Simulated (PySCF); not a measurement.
# Me3Si(SMe): NMR shifts at several levels of theory

How much do the NMR shifts of Me3Si(SMe) (`CS[Si](C)(C)C`) depend on the level of theory, and what does each level cost?

The runs use PySCF 2.14.0, with density-fitted response routines of our own; the level of theory stands in each step. All values are computed, except where a source is named. Atoms are numbered from 0 throughout.

**Measured values to compare with.**

U. Herzog, Habilitationsschrift, TU Bergakademie Freiberg, 2002/2003 reports, for a solution: ²⁹Si shift of Si2 against TMS 16.46 ppm.

The results are compared with them further down.

### 1 Starting geometry

18 atoms, charge 0, multiplicity 1; geometry from: GFN2-xTB. The atoms were then displaced at random by about 0.03 Å, so the start is not that level's minimum.

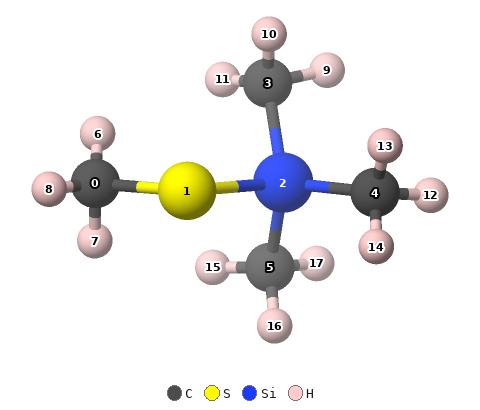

The starting geometry (carbon dark grey, sulfur yellow, silicon blue, hydrogen pink), atoms numbered; sticks join atoms by distance.

### 2 Geometry optimisation at PBE0-D3(BJ)/def2-SVP

What the job is given:

```
{"job": {"xc": "PBE0", "basis": "def2-SVP", "d3": "d3bj", "grid": 1, "shake": 0.03, "kind": "geom"}, "charge": 0, "multiplicity": 1}
C      2.706320     0.015090    -0.035210
S      1.431810     0.325550     1.295900
Si    -0.494600     0.026980     0.224030
C     -0.419430    -1.760220    -0.387670
C     -1.779470     0.375200     1.515870
C     -0.562620     1.271520    -1.215860
H      2.537960    -0.898420    -0.483510
H      2.561530     0.881480    -0.813090
H      3.627950     0.184810     0.451750
H     -1.529620    -2.024330    -0.680880
H     -0.274940    -2.477540     0.434160
H      0.168670    -1.932800    -1.195950
H     -2.847710     0.357770     1.084190
H     -1.767530    -0.299630     2.393270
H     -1.667690     1.360130     1.960830
H      0.268760     1.179040    -1.888120
H     -0.531130     2.318530    -0.862680
H     -1.502100     1.126420    -1.742620
```

Command:

```console
$ OMP_NUM_THREADS=1 python probes_run.py task.json out
```

One launch serves the whole session: the jobs run in the order shown.

The log of the run:

```text
step   0  E = -846.59360296  max force = 0.100810
step   1  E = -846.61956670  max force = 0.017575
step   2  E = -846.62148067  max force = 0.004004
step   3  E = -846.62168313  max force = 0.000906
step   4  E = -846.62171599  max force = 0.000503
step   5  E = -846.62175169  max force = 0.000444
step   6  E = -846.62177722  max force = 0.000616
step   7  E = -846.62181420  max force = 0.000562
step   8  E = -846.62183825  max force = 0.000479
step   9  E = -846.62185089  max force = 0.000327
optimisation converged
```

Run time: 95 s. Hardware: 1 thread of Arm Neoverse V1, shared host; peak memory 0.59 GiB.

Relaxation path:

```csv
step,energy from step 0 (eV),largest force component (eV/Å)
0,0.0000,5.1839
1,-0.7065,0.9037
2,-0.7586,0.2059
3,-0.7641,0.0466
4,-0.7650,0.0259
5,-0.7660,0.0228
6,-0.7667,0.0317
7,-0.7677,0.0289
8,-0.7683,0.0246
9,-0.7687,0.0168
```

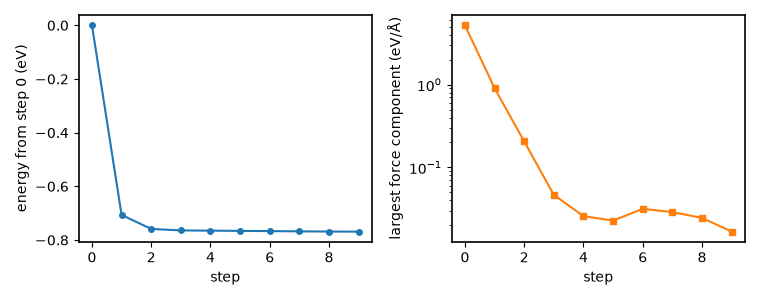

Energy and largest force along the relaxation.

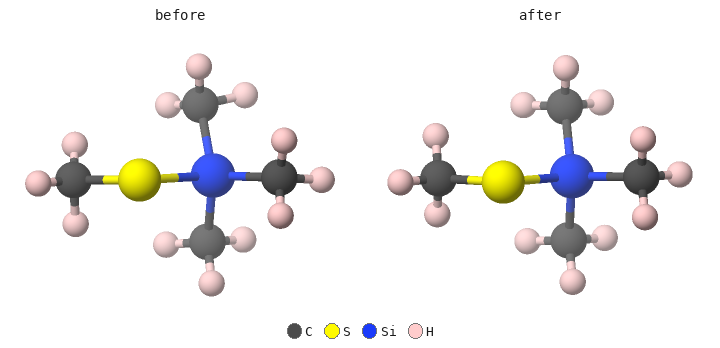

Before and after, at one scale.

Distances of close pairs at the start and the end, largest changes first:

```csv
bond,before (Å),after (Å),change (Å)
C3–H11,1.014,1.102,+0.087
C3–H9,1.178,1.102,-0.076
C0–H7,1.173,1.099,-0.074
C0–H6,1.031,1.099,+0.068
S1–Si2,2.225,2.158,-0.067
C4–H12,1.152,1.102,-0.050
C0–S1,1.869,1.821,-0.048
C0–H8,1.056,1.098,+0.042
```

The final coordinates are the input of the step that follows.

```csv
at the end point,value
point group (found at 0.08 Å tolerance),C1
"rotational constants (GHz, main isotopes)","2.686, 1.584, 1.468"
dipole moment (D),1.77
```

### 3 NMR shieldings: HF/pcSseg-1

What the job is given:

```
{"job": {"kind": "nmr", "xc": "HF", "basis": "pcSseg-1", "pop": false}, "charge": 0, "multiplicity": 1}
C      2.639170     0.027516     0.068667
S      1.390276     0.412715     1.337197
Si    -0.435122     0.075178     0.237274
C     -0.491448    -1.692147    -0.400690
C     -1.800554     0.382680     1.484351
C     -0.561360     1.266917    -1.210874
H      2.583245    -1.023776    -0.248369
H      2.543504     0.683189    -0.808483
H      3.622990     0.201427     0.525165
H     -1.442340    -1.879960    -0.925964
H     -0.406410    -2.411236     0.428093
H      0.324654    -1.890809    -1.113464
H     -2.787718     0.243177     1.015305
H     -1.723180    -0.315961     2.331500
H     -1.752868     1.408606     1.880624
H      0.259445     1.117968    -1.929666
H     -0.526781     2.310802    -0.863888
H     -1.509343     1.113293    -1.752369
```

Level: GIAO HF/pcSseg-1 NMR shielding, non-relativistic, gas phase.

The log of the run:

```text
final grid: 132968 points
cycle   1  E = -844.8412160008  dE =  5.256e-01  |g| = 4.191e-01  |ddm| = 3.465e+00
cycle   2  E = -844.9033647404  dE = -6.215e-02  |g| = 1.564e-01  |ddm| = 6.328e-01
cycle   3  E = -844.9103816225  dE = -7.017e-03  |g| = 5.514e-02  |ddm| = 2.039e-01
cycle   4  E = -844.9114954982  dE = -1.114e-03  |g| = 7.542e-03  |ddm| = 7.782e-02
cycle   5  E = -844.9115251692  dE = -2.967e-05  |g| = 2.568e-03  |ddm| = 1.470e-02
cycle   6  E = -844.9115289530  dE = -3.784e-06  |g| = 8.893e-04  |ddm| = 5.682e-03
cycle   7  E = -844.9115294472  dE = -4.942e-07  |g| = 2.203e-04  |ddm| = 2.140e-03
cycle   8  E = -844.9115294865  dE = -3.931e-08  |g| = 5.207e-05  |ddm| = 6.909e-04
cycle   9  E = -844.9115294880  dE = -1.513e-09  |g| = 1.616e-05  |ddm| = 1.130e-04
cycle  10  E = -844.9115294882  dE = -1.526e-10  |g| = 3.632e-06  |ddm| = 4.050e-05
converged SCF energy = -844.9115294882

GIAO shielding tensors (ppm)
atom      isotropic    diamagn.    paramagn.     s11        s22        s33       span
  0 C      180.831     248.812     -67.981    174.244    174.941    193.309     19.065
  1 S      735.619    1059.313    -323.694    667.276    671.217    868.363    201.087
  2 Si     376.472     877.005    -500.533    354.280    386.189    388.948     34.668
  3 C      191.140     256.041     -64.901    181.215    192.231    199.974     18.759
  4 C      191.356     254.963     -63.607    188.144    189.747    196.176      8.032
  5 C      191.160     255.912     -64.752    181.041    192.548    199.891     18.850
  6 H       29.968      31.102      -1.134     23.753     28.819     37.333     13.580
  7 H       30.019      31.186      -1.167     23.763     28.974     37.319     13.556
  8 H       29.778      29.052       0.725     23.499     26.531     39.303     15.804
  9 H       31.657      31.507       0.150     27.054     28.693     39.224     12.170
 10 H       31.572      31.546       0.026     27.213     28.602     38.900     11.688
 11 H       31.319      32.832      -1.513     26.446     30.088     37.423     10.976
 12 H       31.633      30.664       0.969     26.932     28.679     39.287     12.355
 13 H       31.432      30.883       0.549     26.620     29.125     38.550     11.931
 14 H       31.430      30.833       0.597     26.620     29.104     38.564     11.944
 15 H       31.325      32.708      -1.383     26.430     30.059     37.487     11.057
 16 H       31.566      31.415       0.151     27.181     28.590     38.927     11.746
 17 H       31.674      31.450       0.224     27.053     28.725     39.244     12.191
```

Run time: 11 s. Hardware: 1 thread of Arm Neoverse V1, shared host; peak memory 0.76 GiB.

Shifts follow as δ = σ(reference) − σ, with reference shieldings (ppm) from runs at the same level and on the same kind of geometry: ¹H TMS 31.69, ¹³C TMS 190.8, ²⁹Si TMS 393.4, ³³S CS2 514. The references are single molecules in the gas phase. Atoms listed in one row are averaged.

```csv
atoms,environment,σ (ppm),δ (ppm),measured
C0,methyl carbon bonded to S,180.8,10.0,–
"C3, C4, C5",methyl carbon bonded to Si,191.2,-0.4,–
"H6, H7, H8",hydrogen on a methyl carbon bonded to S,29.92,1.76,–
"H9, H10, H11, H12, H13 and 4 more",hydrogen on a methyl carbon bonded to Si,31.51,0.17,–
S1,"sulfur bonded to C, Si",736,-222,–
Si2,"silicon bonded to 3 C, S",376.5,17.0,16.5
```

Measured data from: solution; U. Herzog, Habilitationsschrift, TU Bergakademie Freiberg, 2002/2003, against TMS.

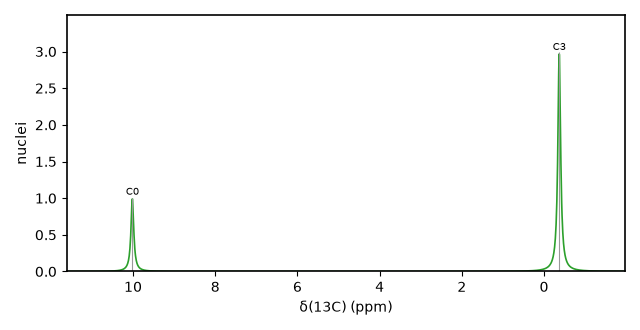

¹³C lines at the computed shifts, without couplings. Lines are broadened to a width of 0.08 ppm (Lorentzian).

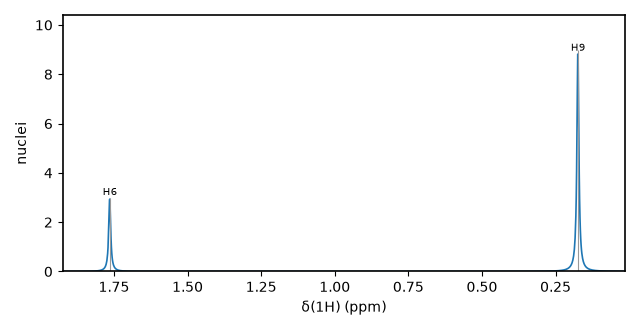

¹H lines at the computed shifts, without couplings. Lines are broadened to a width of 0.01 ppm (Lorentzian).

### 4 Shielding tensors: LDA/pcSseg-1

Settings changed since step 3:

```diff
@@ -1,2 +1,2 @@
-{"job": {"kind": "nmr", "xc": "HF", "basis": "pcSseg-1", "pop": false}, "charge": 0, "multiplicity": 1}
+{"job": {"kind": "nmr", "xc": "LDA", "basis": "pcSseg-1", "pop": false}, "charge": 0, "multiplicity": 1}
 C      2.639170     0.027516     0.068667
```

With the program's defaults for keys left out, this is: GIAO LDA/pcSseg-1 NMR shielding, non-relativistic, gas phase.

The log of the run:

```text
coarse grid: 15032 points
cycle   1  E = -843.0920565204  dE =  1.016e-01  |g| = 8.028e-01  |ddm| = 3.724e+00
cycle   2  E = -842.8680626944  dE =  2.240e-01  |g| = 1.196e+00  |ddm| = 1.783e+00
cycle   3  E = -843.2580339157  dE = -3.900e-01  |g| = 8.603e-02  |ddm| = 1.152e+00
cycle   4  E = -843.2598588083  dE = -1.825e-03  |g| = 4.661e-02  |ddm| = 2.013e-01
cycle   5  E = -843.2604047744  dE = -5.460e-04  |g| = 6.970e-03  |ddm| = 6.811e-02
cycle   6  E = -843.2604150514  dE = -1.028e-05  |g| = 3.118e-03  |ddm| = 1.061e-02
cycle   7  E = -843.2604173424  dE = -2.291e-06  |g| = 9.161e-04  |ddm| = 3.318e-03
final grid: 132968 points
cycle   8  E = -843.3037086538  dE = -3.327e-05  |g| = 5.140e-03  |ddm| = 2.592e-02
cycle   9  E = -843.3036990445  dE =  9.609e-06  |g| = 8.003e-03  |ddm| = 1.082e-02
cycle  10  E = -843.3037151764  dE = -1.613e-05  |g| = 7.667e-04  |ddm| = 6.576e-03
cycle  11  E = -843.3037153276  dE = -1.512e-07  |g| = 2.121e-04  |ddm| = 1.330e-03
cycle  12  E = -843.3037153390  dE = -1.143e-08  |g| = 4.576e-05  |ddm| = 2.462e-04
cycle  13  E = -843.3037153395  dE = -4.302e-10  |g| = 1.645e-05  |ddm| = 5.831e-05
converged SCF energy = -843.3037153395

GIAO shielding tensors (ppm)
atom      isotropic    diamagn.    paramagn.     s11        s22        s33       span
  0 C      169.234     251.478     -82.244    157.209    161.601    188.893     31.684
  1 S      634.916    1059.866    -424.950    565.702    590.945    748.103    182.401
  2 Si     292.566     882.651    -590.085    259.803    299.047    318.849     59.046
  3 C      181.095     255.816     -74.721    165.623    182.363    195.298     29.674
  4 C      181.332     254.391     -73.059    175.572    177.874    190.550     14.977
  5 C      181.202     255.698     -74.496    165.505    182.781    195.321     29.816
  6 H       28.921      30.812      -1.891     22.994     27.741     36.028     13.033
  7 H       28.960      30.896      -1.936     23.010     27.859     36.011     13.001
  8 H       28.888      28.271       0.617     23.038     25.933     37.693     14.655
  9 H       30.779      30.734       0.045     26.474     28.127     37.735     11.261
 10 H       30.822      30.758       0.065     26.812     27.867     37.788     10.976
 11 H       30.260      31.953      -1.693     25.660     29.349     35.771     10.110
 12 H       30.731      29.817       0.914     26.371     27.964     37.859     11.488
 13 H       30.546      29.959       0.587     26.065     28.340     37.234     11.169
 14 H       30.541      29.908       0.633     26.067     28.320     37.235     11.168
 15 H       30.270      31.816      -1.546     25.653     29.314     35.844     10.191
 16 H       30.822      30.631       0.191     26.780     27.868     37.817     11.037
 17 H       30.795      30.677       0.119     26.446     28.166     37.774     11.327
```

Run time: 25 s. Hardware: 1 thread of Arm Neoverse V1, shared host; peak memory 0.67 GiB.

In short: δ C0 11.5, C3 -0.5, S1 -155, Si2 25.8, H6 1.90, H9 0.21 ppm (means over like atoms).

### 5 NMR shieldings: PBE/pcSseg-1

Settings changed since step 4:

```diff
@@ -1,2 +1,2 @@
-{"job": {"kind": "nmr", "xc": "LDA", "basis": "pcSseg-1", "pop": false}, "charge": 0, "multiplicity": 1}
+{"job": {"kind": "nmr", "xc": "PBE", "basis": "pcSseg-1", "pop": false}, "charge": 0, "multiplicity": 1}
 C      2.639170     0.027516     0.068667
```

With the program's defaults for keys left out, this is: GIAO PBE/pcSseg-1 NMR shielding, non-relativistic, gas phase.

The log of the run:

```text
coarse grid: 15032 points
cycle   1  E = -846.5910725568  dE =  9.617e-02  |g| = 7.631e-01  |ddm| = 3.721e+00
cycle   2  E = -846.4063595407  dE =  1.847e-01  |g| = 1.109e+00  |ddm| = 1.709e+00
cycle   3  E = -846.7431812819  dE = -3.368e-01  |g| = 7.896e-02  |ddm| = 1.081e+00
cycle   4  E = -846.7447974645  dE = -1.616e-03  |g| = 3.874e-02  |ddm| = 1.774e-01
cycle   5  E = -846.7451791840  dE = -3.817e-04  |g| = 6.800e-03  |ddm| = 5.683e-02
cycle   6  E = -846.7451895552  dE = -1.037e-05  |g| = 2.743e-03  |ddm| = 9.575e-03
cycle   7  E = -846.7451912870  dE = -1.732e-06  |g| = 8.660e-04  |ddm| = 2.908e-03
final grid: 132968 points
cycle   8  E = -846.7957733076  dE = -9.574e-06  |g| = 1.643e-02  |ddm| = 3.503e-02
cycle   9  E = -846.7956458823  dE =  1.274e-04  |g| = 2.745e-02  |ddm| = 3.805e-02
cycle  10  E = -846.7958405632  dE = -1.947e-04  |g| = 1.719e-03  |ddm| = 2.612e-02
cycle  11  E = -846.7958414673  dE = -9.041e-07  |g| = 4.221e-04  |ddm| = 2.890e-03
cycle  12  E = -846.7958415041  dE = -3.681e-08  |g| = 9.620e-05  |ddm| = 4.038e-04
cycle  13  E = -846.7958415063  dE = -2.235e-09  |g| = 3.556e-05  |ddm| = 1.488e-04
cycle  14  E = -846.7958415067  dE = -3.120e-10  |g| = 8.888e-06  |ddm| = 5.838e-05
converged SCF energy = -846.7958415067

GIAO shielding tensors (ppm)
atom      isotropic    diamagn.    paramagn.     s11        s22        s33       span
  0 C      167.015     250.303     -83.289    155.558    159.615    185.870     30.312
  1 S      643.599    1060.112    -416.513    572.248    591.844    766.707    194.459
  2 Si     312.215     882.314    -570.099    282.155    319.715    334.774     52.619
  3 C      180.368     255.044     -74.676    166.723    181.677    192.706     25.983
  4 C      180.480     253.696     -73.215    175.621    177.610    188.210     12.589
  5 C      180.478     254.929     -74.451    166.625    182.078    192.730     26.105
  6 H       29.281      31.168      -1.887     23.512     28.077     36.256     12.744
  7 H       29.319      31.261      -1.942     23.525     28.192     36.240     12.714
  8 H       29.288      28.556       0.731     23.613     26.350     37.900     14.287
  9 H       31.159      31.151       0.008     27.003     28.573     37.900     10.897
 10 H       31.166      31.179      -0.014     27.303     28.341     37.853     10.549
 11 H       30.654      32.412      -1.758     26.200     29.768     35.995      9.795
 12 H       31.113      30.222       0.891     26.908     28.417     38.013     11.105
 13 H       30.930      30.385       0.546     26.604     28.808     37.379     10.774
 14 H       30.926      30.334       0.593     26.607     28.790     37.382     10.775
 15 H       30.662      32.276      -1.614     26.190     29.731     36.065      9.875
 16 H       31.167      31.047       0.119     27.277     28.340     37.884     10.607
 17 H       31.173      31.092       0.081     26.975     28.609     37.936     10.961
```

It took 32 s on 1 thread of Arm Neoverse V1, shared host; peak memory 0.68 GiB.

In short: δ C0 13.0, C3 -0.4, S1 -153, Si2 22.4, H6 1.90, H9 0.20 ppm (means over like atoms).

(Part 1 of 2 ends here.)
